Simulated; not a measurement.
## Single-point calculation, with input and output: SiO2 (charge −0.25)

System: SiO2 (P3₂21, 9 atoms in the cell, total charge −0.25).
Method: DFT PBE, scalar-relativistic, plane waves, PAW, no spin polarisation.

The structure derives from a Materials Project entry. Figures and captions count atoms from 1; the log counts them from 0 in places.

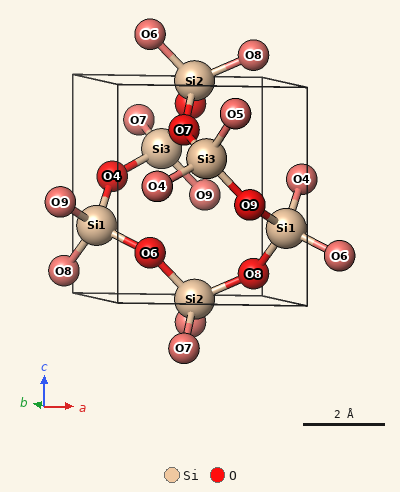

The structure (ball-and-stick view of the cell of the calculation, seen at an oblique angle; neighbours outside the cell are drawn fainter; atoms are numbered from 1 in the order of the input).

Summary

```json
{"quantity": "outcome", "value": "converged"}
{"quantity": "space group (tolerance 0.01 Å)", "value": "P3₂21 (154)"}
{"quantity": "electrons treated", "value": "48.250"}
{"quantity": "free energy", "value": "−5319.8921 eV"}
{"quantity": "Fermi energy", "value": "9.495 eV"}
{"quantity": "gap on the k-point mesh", "value": "none (metallic)"}
{"quantity": "pressure", "value": "7.17 GPa"}
{"quantity": "largest force (length of the vector)", "value": "0.392 eV/Å"}
{"quantity": "hardware", "value": "2 threads of Arm Neoverse N1, 54 GiB of memory available, shared host"}
{"quantity": "wall time", "value": "84 s (CPU time 2.8 min)"}
{"quantity": "peak memory", "value": "0.37 GiB"}
```

Input file
```yaml
crystal:
  lattice:
    - [4.9165578074, 0.0, 0.0]
    - [-2.4582789037, 4.2578639604, 0.0]
    - [0.0, 0.0, 5.4316252501]
  atoms:
    - { symbol: Si, position: [0.0, 0.46879823, 0.33333333] }
    - { symbol: Si, position: [0.53120177, 0.53120177, 0.0] }
    - { symbol: Si, position: [0.46879823, 0.0, 0.66666667] }
    - { symbol: O, position: [0.14453836, 0.73143979, 0.5478196] }
    - { symbol: O, position: [0.58690143, 0.85546164, 0.88115293] }
    - { symbol: O, position: [0.26856021, 0.41309857, 0.21448627] }
    - { symbol: O, position: [0.41309857, 0.26856021, 0.78551373] }
    - { symbol: O, position: [0.85546164, 0.58690143, 0.11884707] }
    - { symbol: O, position: [0.73143979, 0.14453836, 0.4521804] }
total_charge: -0.25
basis:
  ecutwfc: 420
  fft_grid_basis: typed
kpoints:
  mp_grid: { grid: [6, 6, 6] }
hamiltonian:
  xc: pbe
scf:
  occupations: { method: gaussian, width: 0.05 }
output:
  forces: true
  stress: true
  eigenvalues: true
  bader: true
  write_density: true
  volumetric_format: npy
```

Launched with:
```bash
dft run input.yaml --threads 2 --pin off --max-ram 4096MiB --backend cpu --events-out ev --progress --plain --runs-dir out
```

Log
```
Engine: dft, aarch64-unknown-linux-gnu
Pseudopotentials: kind: paw
Pseudopotential: Si, paw, valence charge 4, recommended cutoff 420 eV (normal), Si.paw
Pseudopotential: O, paw, valence charge 6, recommended cutoff 420 eV (normal), O.paw
Functional definition: PBE
  parameter kappa = 0.804
  parameter beta = 0.06672455060314922
  exchange = pbe_x(kappa = kappa, mu = beta*pi^2/3)
  correlation = pbe_c(beta = beta)
Crystal: 9 atoms, lattice volume = 113.706 Å³
Basis set: ecut = 420 eV, 2209 PW (Γ), exchange–correlation on 72×72×80 points (8 copies of the dense FFT grid, shifted against one another)
Bands: 34, of which v1, the nominal top of the filled ones, is band 24 counted from 1 (23 counted from 0)
Symmetry: 6 space group operations
Space group: P3221 (ITA 154), of the structure as read, at distance tolerance 4.8e-5 Å
k-points: 34 of 216 (time reversal used)
Non-local potential: Si, projectors of the file, l = 0: 2, l = 1: 2, l = 2: 2
Non-local potential: O, projectors of the file, l = 0: 2, l = 1: 2, l = 2: 1
PAW form: soft (Blöchl's): semilocal exchange-correlation on the pseudo side does not see the compensation charge
PAW one-centre angular grid: Si, 110 points (default); XC on 64 Gauss nodes
PAW one-centre angular grid: O, 110 points (default); XC on 64 Gauss nodes
Initial density: superposition of atomic densities (neutral atoms scaled as one to the charged cell's electrons: chi_scale 0, normalization atom), corrected by the library's trained network
Initial wavefunctions: pseudopotential atomic-orbital guess
Functional: x = pbe(κ = 0.804, μ = 0.2195149727645171), c = pbe(β = 0.06672455060314922)
SCF iter   1: F=—  HF=-5319.935940 eV  |F-HF|=—  |Δ(HF+E_count)|=         —  Δρ=1.27e-2  dr2=1.68e-1  ethr=1.77e-3  ⟨swp⟩=7.2  Hψ=6590  notcnv=0  defer=3
preconditioner: auto → Resta (q_TF=auto, 2.365 Å⁻¹)  ε∞=3.5  [insulator: Δε(μ)=0.161 eV  Ē_g=13.339 eV  σ=0.050 eV  W_gap=0.67  n_scr=22 (ndim 8)  ℏωp=21.0 eV  f_vac=0.112  D(μ)=0.57/eV (n_scr^D=0)  ε∞_Penn≈3.5]
SCF iter   2: F=—  HF=-5319.889864 eV  |F-HF|=—  |Δ(HF+E_count)|=   4.61e-2  Δρ=2.82e-3  dr2=8.88e-3  ethr=3.49e-4  ⟨swp⟩=2.6  Hψ=2326  notcnv=0  defer=112
SCF iter   3: F=—  HF=-5319.890686 eV  |F-HF|=—  |Δ(HF+E_count)|=   8.22e-4  Δρ=1.53e-3  dr2=3.71e-3  ethr=1.84e-5  ⟨swp⟩=1.4  Hψ=1101  notcnv=0  defer=78
automatic band count: iteration 3 solves 33 bands in place of 34: the levels show a gap, and the empty bands left out lie too high to hold charge; the band table lists the bands solved (type scf.n_extra_bands for more)
SCF iter   4: F=—  HF=-5319.891916 eV  |F-HF|=—  |Δ(HF+E_count)|=   1.23e-3  Δρ=2.30e-4  dr2=5.70e-5  ethr=7.68e-6  ⟨swp⟩=2.5  Hψ=1866  notcnv=0  defer=78
SCF iter   5: F=—  HF=-5319.892051 eV  |F-HF|=—  |Δ(HF+E_count)|=   1.35e-4  Δρ=3.38e-5  dr2=9.96e-7  ethr=1.18e-7  ⟨swp⟩=2.0  Hψ=1758  notcnv=0  defer=78
SCF iter   6: F=—  HF=-5319.892055 eV  |F-HF|=—  |Δ(HF+E_count)|=   4.05e-6  Δρ=1.04e-5  dr2=1.26e-7  ethr=2.07e-10  ⟨swp⟩=11.3  Hψ=6021  notcnv=0
SCF iter   7: F=-5319.892056 eV  HF=-5319.892056 eV  |F-HF|=5.82e-9  |Δ(HF+E_count)|=   3.48e-7  Δρ=1.63e-6  dr2=2.98e-9  ethr=2.07e-10  ⟨swp⟩=5.6  Hψ=4483  notcnv=0
SCF 1 converged in 7 iterations: F = -5319.892056 eV  dr2 = 2.98e-9
  greatest PAW one-centre occupation: 0.866 electrons in one spin orbital (limit 2), on the O atom at site 4 (counted from 0), in its partial waves of l = 0
```

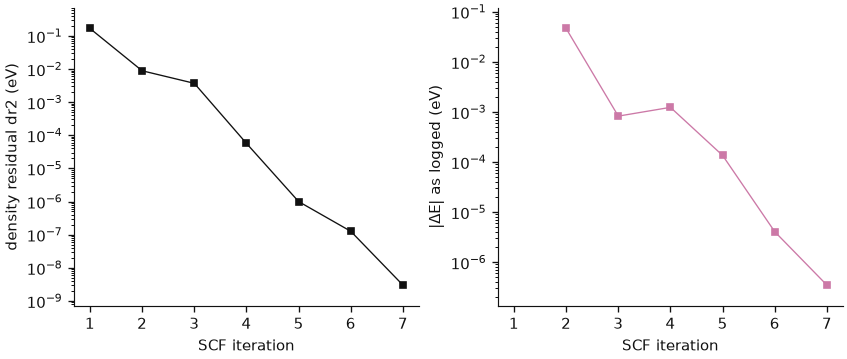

Convergence of the self-consistent field: density residual dr2 and size of the energy change against the SCF iteration. The residual falls at every step.

```
SCF converged after 7 iterations
Free energy (F): -5319.892056 eV
Harris-Foulkes:  -5319.892056 eV  (|F-HF|=5.82e-9)
Internal energy: -5319.891341 eV  (E = F + TS)
E sigma→0 (E₀):  -5319.891699 eV
Entropy (-TS):   -0.000714 eV (-0.079 meV/atom)
Fermi energy:    9.495433 eV
--- Per-component energies (eV) ---
  E_band       = -205.107558
  E_kinetic    = 1213.935645
  E_local      = -2955.694781  (includes V_loc(G=0)·N_el)
  E_nonlocal   = 361.795417
  E_hartree    = 1060.289790
  E_xc         = -616.058438
  E_vxc        = -715.541336  (∫ρ·V_xc dr)
  E_paw        = -2494.077426  (= ΣΔE_a)
  E_vpaw       = -230.198883  (= ΣTr[D̂ρ^β])
  E_aug_tail   = 0.015607  (compensation charges beyond the density's cutoff)
  E_ewald      = -1890.097155
  E_smearing   = -0.000714  (= −TS)
  E_closure    = -0.000000  (closes the sum)
  E_deformation_potential = -2.966489  (in the stress; not in F)
  Σ components = -5319.892056   (vs F -5319.892056, Δ=0.00e0)
--- Forces (eV/Å), atoms counted from 1 ---
  atom   1  Si    -0.03329084     0.05766143     0.00000000
  atom   2  Si    -0.03329084    -0.05766143    -0.00000000
  atom   3  Si     0.06658169    -0.00000000    -0.00000000
  atom   4  O     -0.34027460     0.02578212     0.19279924
  atom   5  O      0.19246527     0.28179539     0.19279924
  atom   6  O      0.14780933    -0.30757751     0.19279924
  atom   7  O     -0.34027460    -0.02578212    -0.19279924
  atom   8  O      0.14780933     0.30757751    -0.19279924
  atom   9  O      0.19246527    -0.28179539    -0.19279924
  max |Σ_I F_I| component: 1.11e-16 eV/Å
--- Stress (GPa, compression-positive) ---
        7.202406       0.000000       0.000000
        0.000000       7.202406       0.000000
        0.000000       0.000000       7.110111
  P = ⅓ Tr σ = 7.1716 GPa (71.716 kbar)
--- Band table (eV; the first three rows and the last of 34) ---
  k-point 0: bands = ["-16.9051", "-15.3884", "-15.3884", "-14.7320", "-14.7102", "-14.7102", "-5.7254", "-5.7254", "-2.9108", "-2.8827", "-2.7006", "-2.7006", "-0.4450", "-0.4450", "-0.2060", "0.0293", "1.0129", "1.0129", "1.0409", "1.4711", "1.4711", "1.7999", "2.1755", "2.1755", "8.3361", "11.7027", "11.7027", "12.1484", "12.1484", "13.3693", "14.0612", "14.6321", "15.0371"]
  k-point 1: bands = ["-16.8510", "-15.7558", "-15.0657", "-14.7318", "-14.7190", "-14.7005", "-6.2958", "-5.0468", "-3.0277", "-2.9114", "-2.9022", "-2.4458", "-0.5327", "-0.2839", "-0.1702", "0.1263", "0.8859", "0.9556", "1.0078", "1.1759", "1.4837", "1.8694", "2.1851", "2.3373", "8.6155", "11.5467", "11.7438", "11.8568", "12.4095", "13.4008", "13.6712", "14.7685", "14.7933"]
  k-point 2: bands = ["-16.6927", "-16.1201", "-14.8410", "-14.7308", "-14.7253", "-14.6927", "-6.6778", "-4.3530", "-3.2929", "-3.0417", "-3.0052", "-2.2154", "-0.4583", "-0.1722", "-0.0970", "0.3246", "0.6017", "0.7726", "0.8680", "0.9764", "1.3438", "2.0513", "2.3271", "2.3907", "9.3454", "11.2000", "11.5442", "11.6783", "12.8228", "12.8271", "13.7191", "14.3581", "14.3695"]
  k-point 33: bands = ["-16.3204", "-15.6893", "-15.6893", "-14.8248", "-14.7705", "-14.7705", "-5.1766", "-5.1766", "-4.0335", "-2.6062", "-2.6062", "-2.4631", "-0.7892", "-0.3237", "-0.3237", "0.5433", "0.5433", "0.5661", "1.5152", "1.5470", "1.5470", "1.7195", "1.9088", "1.9088", "11.3634", "12.1593", "12.1593", "12.4672", "12.4672", "12.6095", "13.3642", "13.3642", "14.1254"]
--- Bader charges: 9 sites ---
  site symbol  charge [e]  shift [e]
     0     Si      3.2902     0.0094
     1     Si      3.2902     0.0094
     2     Si      3.2902     0.0094
     3      O     -1.6868     0.0047
     4      O     -1.6868     0.0047
     5      O     -1.6868     0.0047
     6      O     -1.6868     0.0047
     7      O     -1.6868     0.0047
     8      O     -1.6868     0.0047
  estimated error of the sums over rays = 4.8e-4 e
```

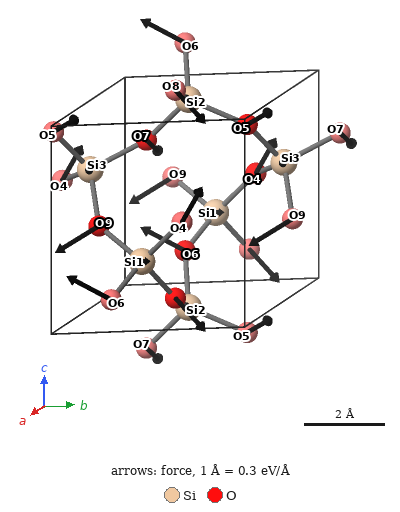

Forces on the atoms as black arrows (ball-and-stick view of the cell of the calculation, seen slightly off an axis; neighbours outside the cell are drawn fainter; atoms are numbered from 1 in the order of the input). The largest act on all 6 O atoms (0.39 eV/Å). The geometry is not a stationary point of this energy.

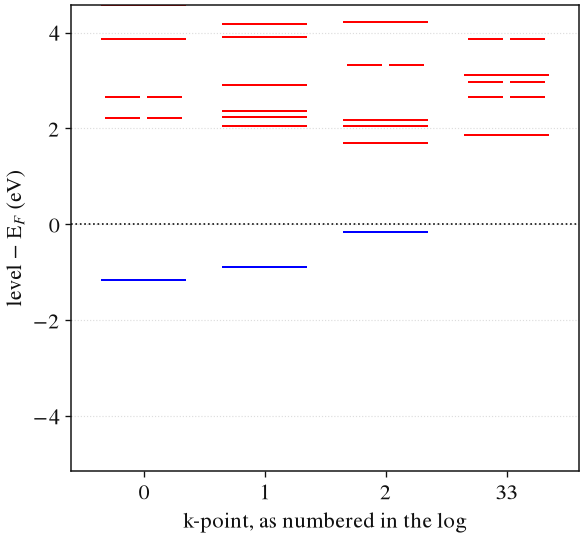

Kohn–Sham levels near the Fermi level (dotted) at the few k-points that the log prints; levels within 0.02 eV of each other stand side by side. The system is metallic on the full mesh.
